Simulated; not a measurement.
# Electron bands of ZnGeP₂

ZnGeP₂ in the tetragonal space group P4̄m2, with a = 3.769 Å and c = 5.394 Å. These bands were taken from an LDA calculation by the program (a plane-wave cutoff of 420 eV and 10 × 10 × 8 k-points). Dots are the computed points. Zero is the top of the valence band.

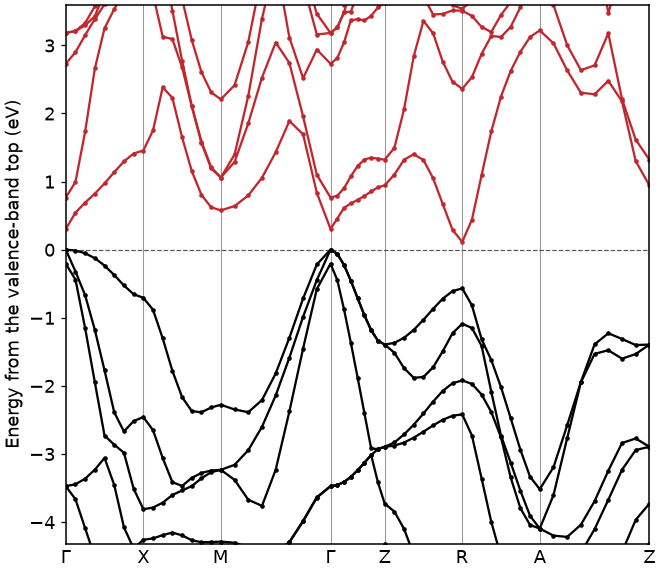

Along this path the valence-band top lies at Γ and the conduction-band bottom at R. The gap between them is 0.11 eV and indirect; the smallest vertical gap is 0.30 eV, at Γ. Gaps from LDA tend to fall short of measured ones, often by a third or more. The run leaves out spin–orbit coupling, which splits some of these bands by up to a few tenths of an eV. The structure is taken as given: this run doesn't tell whether it is the form that the compound takes at room conditions.

```
point  highest filled (eV)  lowest empty (eV)  difference (eV)
    Γ                 0.00               0.30             0.30
    X                −0.71               1.46             2.16
    M                −2.28               0.58             2.85
    Z                −1.39               0.94             2.34
    R                −0.57               0.11             0.68
    A                −3.52               3.22             6.74
```

Wall times of the underlying runs (LDA, ZnGeP2, 4 atoms, k-mesh 10×10×8, cutoff 420 eV), all on 2 threads of Arm Neoverse V1, shared host:

| run | dense mesh | wall time |
| --- | --- | --- |
| cell relaxation | – | 35 s |
| SCF, dense-mesh levels and bands, from a saved state | 16×16×12 | 41 s |
